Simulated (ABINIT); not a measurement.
# SnS (Aem2): G0W0 with ABINIT, start to end, part 2 of 3

Aim: the G0W0 gap of SnS (Aem2) on LDA, step by step.

ABINIT 10.8.3; LDA and many-body steps on it, plane waves. Known limits of the many-body steps: not at the basis limit; exchange with frozen shells missing; no spin-orbit coupling; coarse k mesh.

So far. Step 2 (Ground state): The gap is indirect, with the least direct gap 0.005 eV higher.

## Step 3: Bands along the symmetry lines

Level of this step: DFT, LDA, plane waves, norm-conserving pseudopotentials (ABINIT).

The cheap functional maps the bands first; the places of the edges decide which points the dearer methods must see.

File run.abi:

```
acell 3*1.0 Angstrom
rprim 
  11.015137520000 0.000000000000 0.000000000000
  0.000000000000 2.891298841000 2.939976987200
  0.000000000000 -2.891298841000 2.939976987200
ntypat 2
znucl 50 16
natom 4
typat 1 1 2 2
xred 
  0.133134640000 0.237316220000 0.737316220000
  0.866865360000 0.737316220000 0.237316220000
  0.097744020000 0.786683780000 0.286683780000
  0.902255980000 0.286683780000 0.786683780000
pp_dirpath "pseudos"
pseudos "Sn.upf, S.upf"
ecut 32
iscf -2
irdden 1
kptopt 0
nkpt 92
kpt 
  0.00000000 0.00000000 0.00000000
  0.00000000 0.06250000 0.06250000
  0.00000000 0.12500000 0.12500000
  0.00000000 0.18750000 0.18750000
  0.00000000 0.25000000 0.25000000
  0.00000000 0.31250000 0.31250000
  0.00000000 0.37500000 0.37500000
  0.00000000 0.43750000 0.43750000
  0.00000000 0.50000000 0.50000000
  0.00000000 0.50102627 0.49897373
  0.00000000 0.50205253 0.49794747
  0.00000000 0.50307879 0.49692121
  0.00000000 0.50410506 0.49589494
  0.00000000 0.50513133 0.49486867
  0.00000000 0.50615759 0.49384241
  0.00000000 0.50718385 0.49281615
  0.00000000 0.50821012 0.49178988
  0.00000000 0.49178988 -0.49178988
  0.00000000 0.43031615 -0.43031615
  0.00000000 0.36884241 -0.36884241
  0.00000000 0.30736867 -0.30736867
  0.00000000 0.24589494 -0.24589494
  0.00000000 0.18442121 -0.18442121
  0.00000000 0.12294747 -0.12294747
  0.00000000 0.06147373 -0.06147373
  0.00000000 0.00000000 0.00000000
  0.06250000 0.00000000 0.00000000
  0.12500000 0.00000000 0.00000000
  0.18750000 0.00000000 0.00000000
  0.25000000 0.00000000 0.00000000
  0.31250000 0.00000000 0.00000000
  0.37500000 0.00000000 0.00000000
  0.43750000 0.00000000 0.00000000
  0.50000000 0.00000000 0.00000000
  0.50000000 0.06147374 -0.06147374
  0.50000000 0.12294747 -0.12294747
  0.50000000 0.18442121 -0.18442121
  0.50000000 0.24589494 -0.24589494
  0.50000000 0.30736867 -0.30736867
  0.50000000 0.36884241 -0.36884241
  0.50000000 0.43031615 -0.43031615
  0.50000000 0.49178988 -0.49178988
  0.50000000 0.50821012 0.49178988
  0.50000000 0.50718385 0.49281615
  0.50000000 0.50615759 0.49384241
  0.50000000 0.50513133 0.49486867
  0.50000000 0.50410506 0.49589494
  0.50000000 0.50307879 0.49692121
  0.50000000 0.50205253 0.49794747
  0.50000000 0.50102627 0.49897373
  0.50000000 0.50000000 0.50000000
  0.43750000 0.50000000 0.50000000
  0.37500000 0.50000000 0.50000000
  0.31250000 0.50000000 0.50000000
  0.25000000 0.50000000 0.50000000
  0.18750000 0.50000000 0.50000000
  0.12500000 0.50000000 0.50000000
  0.06250000 0.50000000 0.50000000
  0.00000000 0.50000000 0.50000000
  0.00000000 0.00000000 0.00000000
  0.00000000 0.06250000 0.00000000
  0.00000000 0.12500000 0.00000000
  0.00000000 0.18750000 0.00000000
  0.00000000 0.25000000 0.00000000
  0.00000000 0.31250000 0.00000000
  0.00000000 0.37500000 0.00000000
  0.00000000 0.43750000 0.00000000
  0.00000000 0.50000000 0.00000000
  0.06250000 0.50000000 0.00000000
  0.12500000 0.50000000 0.00000000
  0.18750000 0.50000000 0.00000000
  0.25000000 0.50000000 0.00000000
  0.31250000 0.50000000 0.00000000
  0.37500000 0.50000000 0.00000000
  0.43750000 0.50000000 0.00000000
  0.50000000 0.50000000 0.00000000
  0.50000000 0.43750000 0.00000000
  0.50000000 0.37500000 0.00000000
  0.50000000 0.31250000 0.00000000
  0.50000000 0.25000000 0.00000000
  0.50000000 0.18750000 0.00000000
  0.50000000 0.12500000 0.00000000
  0.50000000 0.06250000 0.00000000
  0.50000000 0.00000000 0.00000000
  0.50000000 0.06250000 0.06250000
  0.50000000 0.12500000 0.12500000
  0.50000000 0.18750000 0.18750000
  0.50000000 0.25000000 0.25000000
  0.50000000 0.31250000 0.31250000
  0.50000000 0.37500000 0.37500000
  0.50000000 0.43750000 0.43750000
  0.50000000 0.50000000 0.50000000
istwfk *1
nband 27
nbdbuf 2
tolwfr 1e-08
nstep 40
prtwf 0
prtvol 0
indata_prefix "in"
outdata_prefix "out"
tmpdata_prefix "tmp"
```

On the command line:

```
$ OMP_NUM_THREADS=1 mpirun -n 4 abinit run.abi > log
```

Numbers of over 12 decimals in the logs are rounded to 6 here.

Output:

```text
.Version 10.8.3 of ABINIT. v10.8.2 released Aug 2026.

 Symmetries : space group Ab m 2 (# 39); Bravais oC (1-face-center ortho.)
[... echo of the input left out ...]
== DATASET  1 ==================================================================
-   mpi_nproc: 4, omp_nthreads: 1 (-1 if OMP is not activated)

--- !DatasetInfo
iteration_state: {dtset: 1, }
dimensions: {natom: 4, nkpt: 92, mband: 27, nsppol: 1, nspinor: 1, nspden: 1, mpw: 10986, }
cutoff_energies: {ecut:  32.0, pawecutdg:  -1.0, }
electrons: {nelect:   4.00000000E+01, charge:   0.00000000E+00, occopt:   1.00000000E+00, tsmear:   1.00000000E-02, }

 Real(R)+Recip(G) space primitive vectors, cartesian coordinates (Bohr,Bohr^-1):
 R(1)= 20.8155932  0.0000000  0.0000000  G(1)=  0.0480409  0.0000000  0.0000000
 R(2)=  0.0000000  5.4637630  5.5557513  G(2)=  0.0000000  0.0915120  0.0899968
 R(3)=  0.0000000 -5.4637630  5.5557513  G(3)=  0.0000000 -0.0915120  0.0899968
 Unit cell volume ucvol=  1.2637275E+03 bohr^3
 Angles (23,13,12)=  8.90434383E+01  9.00000000E+01  9.00000000E+01 degrees

 getcut: wavevector=  0.0000  0.0000  0.0000  ngfft= 108  40  40
         ecut(hartree)=     32.000   => boxcut(ratio)=   2.01613

--- Pseudopotential description ------------------------------------------------
- Sn Generated using ONCVPSP code by D. R. Hamann
- 50.00000  14.00000  180309                  znucl, zion, pspdat
12 -1012 2 -1 1608                            pspcod,pspxc,lmax,lloc,mmax
     nproj     2     2     2
  pspatm : epsatm=   32.48077459
         --- l  ekb(1:nproj) -->
             0    5.556390    0.748969
             1    4.170292    0.735731
             2   -5.321066   -1.534781
 pspatm: atomic psp has been read  and splines computed

- S Generated using ONCVPSP code by D. R. Hamann
- 16.00000   6.00000  180309                  znucl, zion, pspdat
12 -1012 2 -1 1132                            pspcod,pspxc,lmax,lloc,mmax
     nproj     2     2     2
  pspatm : epsatm=    8.64647033
         --- l  ekb(1:nproj) -->
[...]
pspatm: atomic psp has been read  and splines computed

--------------------------------------------------------------------------------

================================================================================
 prteigrs : about to open file out_EIG
 Non-SCF case, kpt    1 (  0.00000  0.00000  0.00000), residuals and eigenvalues=
  4.17E-09  2.08E-09  8.10E-09  2.23E-09  4.75E-09  2.29E-09  3.37E-09  2.13E-09
  2.14E-09  1.49E-09  4.80E-09  7.40E-09  8.39E-09  7.44E-09  9.72E-09  7.41E-09
  9.74E-09  4.44E-09  3.34E-09  3.75E-09  5.12E-09  9.57E-09  8.94E-09  9.38E-09
[...]
-7.6735E-01 -7.6731E-01 -7.6706E-01 -7.6684E-01 -7.6658E-01 -7.6616E-01
 -7.6546E-01 -7.6507E-01 -7.6490E-01 -7.6456E-01 -4.9154E-01 -4.3119E-01
 -2.4150E-01 -1.5708E-01 -1.3993E-01 -1.1733E-01 -1.1616E-01 -6.3068E-02
[...]
Non-SCF case, kpt    3 (  0.00000  0.12500  0.12500), residuals and eigenvalues=
[...]
Non-SCF case, kpt   91 (  0.50000  0.43750  0.43750), residuals and eigenvalues=
[...]
Non-SCF case, kpt   92 (  0.50000  0.50000  0.50000), residuals and eigenvalues=
[...]
-2.3780E-01 -2.1595E-01 -1.8325E-01 -1.6008E-01 -1.2375E-01 -1.1676E-01
 -6.1914E-02 -5.3318E-02  1.2322E-01  1.4377E-01  1.5920E-01  1.5972E-01
[...]
--- !ResultsGS
iteration_state: {dtset: 1, }
comment   : Summary of ground state results
lattice_vectors:
- [ 20.8155932,   0.0000000,   0.0000000, ]
- [  0.0000000,   5.4637630,   5.5557513, ]
- [  0.0000000,  -5.4637630,   5.5557513, ]
lattice_lengths: [  20.81559,    7.79224,    7.79224, ]
lattice_angles: [ 89.043,  90.000,  90.000, ] # degrees, (23, 13, 12)
lattice_volume:   1.2637275E+03
convergence: {deltae:  0.000E+00, res2:  0.000E+00, residm:  9.985E-09, diffor:  0.000E+00, }
etotal    :  -1.79322088E+02
entropy   :   0.00000000E+00
fermie    :  -1.47141024E-03
cartesian_stress_tensor: null
pressure_GPa: null
xred      :
- [  1.3313E-01,   2.3732E-01,   7.3732E-01, Sn]
- [  8.6687E-01,   7.3732E-01,   2.3732E-01, Sn]
- [  9.7744E-02,   7.8668E-01,   2.8668E-01,  S]
- [  9.0226E-01,   2.8668E-01,   7.8668E-01,  S]
cartesian_forces: null
force_length_stats: {min: null, max: null, mean: null, }

 Integrated electronic density in atomic spheres:
 ------------------------------------------------
 Atom  Sphere_radius  Integrated_density
[...]
================================================================================

 ----iterations are completed or convergence reached----

 Mean square residual over all n,k,spin=   51.229E-10; max=  99.852E-10
 reduced coordinates (array xred) for    4 atoms
[...]
cartesian coordinates (angstrom) at end:
    1      1.466496    -1.445649     2.865397
    2      9.548641     1.445649     2.865397
    3      1.076664     1.445649     3.155676
    4      9.938474    -1.445649     3.155676
 length scales=  1.889726125908  1.889726125908  1.889726125908 bohr
              =  1.000000000000  1.000000000000  1.000000000000 angstroms
 prteigrs : about to open file out_EIG
 Eigenvalues (hartree) for nkpt=  92  k points:
 kpt#   1, nband= 27, wtk=  1.00000, kpt=  0.0000  0.0000  0.0000 (reduced coord)
[...]
kpt#   2, nband= 27, wtk=  1.00000, kpt=  0.0000  0.0625  0.0625 (reduced coord)
[...]
kpt#   3, nband= 27, wtk=  1.00000, kpt=  0.0000  0.1250  0.1250 (reduced coord)
[...]
kpt#  91, nband= 27, wtk=  1.00000, kpt=  0.5000  0.4375  0.4375 (reduced coord)
[...]
0.16695    0.18528    0.24915
 kpt#  92, nband= 27, wtk=  1.00000, kpt=  0.5000  0.5000  0.5000 (reduced coord)
[...]
-0.76488   -0.76467   -0.43668   -0.43665   -0.23780   -0.21595   -0.18325   -0.16008
  -0.12375   -0.11676   -0.06191   -0.05332    0.12322    0.14377    0.15920    0.15972
   0.16224    0.18300    0.26147

== END DATASET(S) ==============================================================
================================================================================

 -outvars: echo values of variables after computation  --------
            nband          27
             nkpt          92
          spgroup          39
 [... the other variables as echoed above ...]

 Calculation completed.
```

Wall time 2 min (4 MPI ranks of Intel Xeon Platinum 8488C (Sapphire Rapids), shared host); peak memory 0.77 GiB.

This step gave:

* gap: 1.476 eV
* k of the valence top: 0, 0, 0
* k of the conduction bottom: 0.5, 0, 0
* least direct gap: 1.481 eV

The gap is 1.476 eV, as in the run before at this level.

Electronic bands along the path, in eV, zero at the top of the highest filled band:

```
     point  band 17  band 18  band 19  band 20  band 21  band 22  band 23  band 24
         Γ    -3.12    -1.68    -1.62     0.00     1.60     3.42     3.53     4.14
         Y    -3.33    -3.14    -1.65    -1.41     3.39     3.98     4.39     4.41
        C0    -3.33    -3.13    -1.64    -1.41     3.39     3.98     4.39     4.40
jump to Σ0    -3.33    -3.13    -1.64    -1.41     3.39     3.98     4.39     4.40
         Γ    -3.12    -1.68    -1.62     0.00     1.60     3.42     3.53     4.14
         Z    -3.12    -1.68    -1.62     0.00     1.48     3.42     4.13     4.20
        A0    -3.33    -3.13    -1.64    -1.41     3.39     3.95     4.37     4.38
jump to E0    -3.33    -3.13    -1.64    -1.41     3.39     3.95     4.37     4.38
         T    -3.33    -3.14    -1.64    -1.41     3.39     3.95     4.37     4.39
         Y    -3.33    -3.14    -1.65    -1.41     3.39     3.98     4.39     4.41
 jump to Γ    -3.12    -1.68    -1.62     0.00     1.60     3.42     3.53     4.14
         S    -1.79    -1.79    -0.51    -0.51     1.87     1.87     2.81     2.81
         R    -1.79    -1.79    -0.51    -0.51     1.87     1.87     2.81     2.81
         Z    -3.12    -1.68    -1.62     0.00     1.48     3.42     4.13     4.20
         T    -3.33    -3.14    -1.64    -1.41     3.39     3.95     4.37     4.39
```

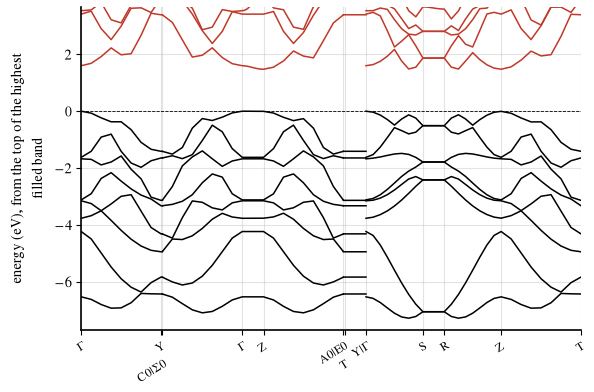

Electronic bands along the path; lines of filled and empty bands in two colours.

## Step 4: Empty states on the mesh, 1×2×2 mesh, 121 bands

The sums over transitions need many empty states on a uniform mesh; this step solves for them.

File run.abi:

```
acell 3*1.0 Angstrom
rprim 
  11.015137520000 0.000000000000 0.000000000000
  0.000000000000 2.891298841000 2.939976987200
  0.000000000000 -2.891298841000 2.939976987200
ntypat 2
znucl 50 16
natom 4
typat 1 1 2 2
xred 
  0.133134640000 0.237316220000 0.737316220000
  0.866865360000 0.737316220000 0.237316220000
  0.097744020000 0.786683780000 0.286683780000
  0.902255980000 0.286683780000 0.786683780000
pp_dirpath "pseudos"
pseudos "Sn.upf, S.upf"
ecut 32
ngkpt 1 2 2
nshiftk 1
shiftk 0 0 0
kptopt 1
chksymbreak 0
iscf -2
irdden 1
istwfk *1
nband 121
nbdbuf 10
tolwfr 1e-09
nstep 60
prtvol 0
indata_prefix "in"
outdata_prefix "out"
tmpdata_prefix "tmp"
```

Output:

```text
.Version 10.8.3 of ABINIT. v10.8.2 released Aug 2026.

 Symmetries : space group Ab m 2 (# 39); Bravais oC (1-face-center ortho.)
[... echo of the input left out ...]
== DATASET  1 ==================================================================
-   mpi_nproc: 4, omp_nthreads: 1 (-1 if OMP is not activated)
-    --> not optimal distribution: autoparal keyword recommended in input file <--

--- !DatasetInfo
iteration_state: {dtset: 1, }
dimensions: {natom: 4, nkpt: 3, mband: 121, nsppol: 1, nspinor: 1, nspden: 1, mpw: 10944, }
cutoff_energies: {ecut:  32.0, pawecutdg:  -1.0, }
electrons: {nelect:   4.00000000E+01, charge:   0.00000000E+00, occopt:   1.00000000E+00, tsmear:   1.00000000E-02, }

 Real(R)+Recip(G) space primitive vectors, cartesian coordinates (Bohr,Bohr^-1):
 R(1)= 20.8155932  0.0000000  0.0000000  G(1)=  0.0480409  0.0000000  0.0000000
 R(2)=  0.0000000  5.4637630  5.5557513  G(2)=  0.0000000  0.0915120  0.0899968
 R(3)=  0.0000000 -5.4637630  5.5557513  G(3)=  0.0000000 -0.0915120  0.0899968
 Unit cell volume ucvol=  1.2637275E+03 bohr^3
 Angles (23,13,12)=  8.90434383E+01  9.00000000E+01  9.00000000E+01 degrees

 getcut: wavevector=  0.0000  0.0000  0.0000  ngfft= 108  40  40
         ecut(hartree)=     32.000   => boxcut(ratio)=   2.01613

--- Pseudopotential description ------------------------------------------------
- Sn Generated using ONCVPSP code by D. R. Hamann
- 50.00000  14.00000  180309                  znucl, zion, pspdat
12 -1012 2 -1 1608                            pspcod,pspxc,lmax,lloc,mmax
     nproj     2     2     2
  pspatm : epsatm=   32.48077459
         --- l  ekb(1:nproj) -->
             0    5.556390    0.748969
             1    4.170292    0.735731
             2   -5.321066   -1.534781
 pspatm: atomic psp has been read  and splines computed

- S Generated using ONCVPSP code by D. R. Hamann
- 16.00000   6.00000  180309                  znucl, zion, pspdat
12 -1012 2 -1 1132                            pspcod,pspxc,lmax,lloc,mmax
     nproj     2     2     2
  pspatm : epsatm=    8.64647033
         --- l  ekb(1:nproj) -->
[...]
pspatm: atomic psp has been read  and splines computed

--------------------------------------------------------------------------------

================================================================================
 prteigrs : about to open file out_EIG
 Non-SCF case, kpt    1 (  0.00000  0.00000  0.00000), residuals and eigenvalues=
  7.43E-11  7.37E-11  9.76E-11  9.60E-11  9.19E-11  8.73E-11  9.90E-11  8.65E-11
  1.07E-10  9.14E-11  4.58E-10  3.70E-10  2.27E-10  2.78E-10  2.50E-10  8.69E-10
  5.02E-10  5.77E-10  7.03E-10  3.06E-10  6.31E-10  3.16E-10  2.09E-10  5.82E-10
[...]
1.17E-05
 -7.6735E-01 -7.6731E-01 -7.6706E-01 -7.6684E-01 -7.6658E-01 -7.6616E-01
 -7.6546E-01 -7.6507E-01 -7.6490E-01 -7.6456E-01 -4.9154E-01 -4.3119E-01
 -2.4150E-01 -1.5708E-01 -1.3993E-01 -1.1733E-01 -1.1616E-01 -6.3068E-02
[...]
1.2623E+00  1.2637E+00  1.2775E+00  1.2831E+00  1.2880E+00  1.2939E+00
  1.3145E+00  1.3150E+00  1.3216E+00  1.3312E+00  1.3328E+00  1.3338E+00
  1.3448E+00
 prteigrs : prtvol=0 or 1, do not print more k-points.

--- !ResultsGS
iteration_state: {dtset: 1, }
comment   : Summary of ground state results
lattice_vectors:
- [ 20.8155932,   0.0000000,   0.0000000, ]
- [  0.0000000,   5.4637630,   5.5557513, ]
- [  0.0000000,  -5.4637630,   5.5557513, ]
lattice_lengths: [  20.81559,    7.79224,    7.79224, ]
lattice_angles: [ 89.043,  90.000,  90.000, ] # degrees, (23, 13, 12)
lattice_volume:   1.2637275E+03
convergence: {deltae:  0.000E+00, res2:  0.000E+00, residm:  9.996E-10, diffor:  0.000E+00, }
etotal    :  -1.79322088E+02
entropy   :   0.00000000E+00
fermie    :  -1.47141024E-03
cartesian_stress_tensor: null
pressure_GPa: null
xred      :
- [  1.3313E-01,   2.3732E-01,   7.3732E-01, Sn]
- [  8.6687E-01,   7.3732E-01,   2.3732E-01, Sn]
- [  9.7744E-02,   7.8668E-01,   2.8668E-01,  S]
- [  9.0226E-01,   2.8668E-01,   7.8668E-01,  S]
cartesian_forces: null
force_length_stats: {min: null, max: null, mean: null, }

 Integrated electronic density in atomic spheres:
 ------------------------------------------------
 Atom  Sphere_radius  Integrated_density
[...]
================================================================================

 ----iterations are completed or convergence reached----

 Mean square residual over all n,k,spin=   47.436E-11; max=  99.955E-11
 reduced coordinates (array xred) for    4 atoms
[...]
0.097744020000      0.786683780000      0.286683780000
       0.902255980000      0.286683780000      0.786683780000

 cartesian coordinates (angstrom) at end:
    1      1.466496    -1.445649     2.865397
    2      9.548641     1.445649     2.865397
    3      1.076664     1.445649     3.155676
    4      9.938474    -1.445649     3.155676
 length scales=  1.889726125908  1.889726125908  1.889726125908 bohr
              =  1.000000000000  1.000000000000  1.000000000000 angstroms
 prteigrs : about to open file out_EIG
 Eigenvalues (hartree) for nkpt=   3  k points:
 kpt#   1, nband=121, wtk=  0.25000, kpt=  0.0000  0.0000  0.0000 (reduced coord)
[...]
1.21129    1.21700    1.22810    1.25718    1.26230    1.26366    1.27748    1.28306
   1.28798    1.29386    1.31451    1.31496    1.32160    1.33121    1.33283    1.33378
   1.34484
 prteigrs : prtvol=0 or 1, do not print more k-points.

== END DATASET(S) ==============================================================
================================================================================

 -outvars: echo values of variables after computation  --------
            nband         121
             nkpt           3
          spgroup          39
 [... the other variables as echoed above ...]

 Calculation completed.
```

Elapsed: 51 s, on 4 MPI ranks; peak memory 0.44 GiB; 3.4 min of CPU time.

This step gave:

```yaml
gap: 1.600 eV
k_of_the_valence_top: 0, 0, 0
k_of_the_conduction_bottom: 0, 0, 0
least_direct_gap: 1.600 eV
k_points_computed: 3
lowest_point_of_the_top_converged_band_above_the_valence_top: 32.25 eV
```

On this mesh the gap is 1.600 eV. The earlier step found 1.476 eV, so this mesh misses an edge.

[end of part 2 of 3]

[Paths, hosts, dates, memory and timing lines, banners, echoed tables and standing remarks are left out of the program output.]

[Logs are printed without paths, hosts, clocks, repeated set-up lines and the standing remarks that a program may print on its own settings, such as how far it seeks lower states.]

[Runs of the session that timed out or met a known fault of the program may be left out.]

[Hosts, paths, dates, database ids (printed as entryN), source tags and the programs' standing remarks are cut or masked in the printed files.]

[G0W0 gaps are taken among the corrected bands and points alone; a level outside them can change the order at an edge.]

[Where the unnamed code stands beside ABINIT at settings called matched, ABINIT's density can come from a denser mesh and the files from another edition; pairs whose starting gaps differed by over 0.03 eV were left out, so agreement reads better than it is.]
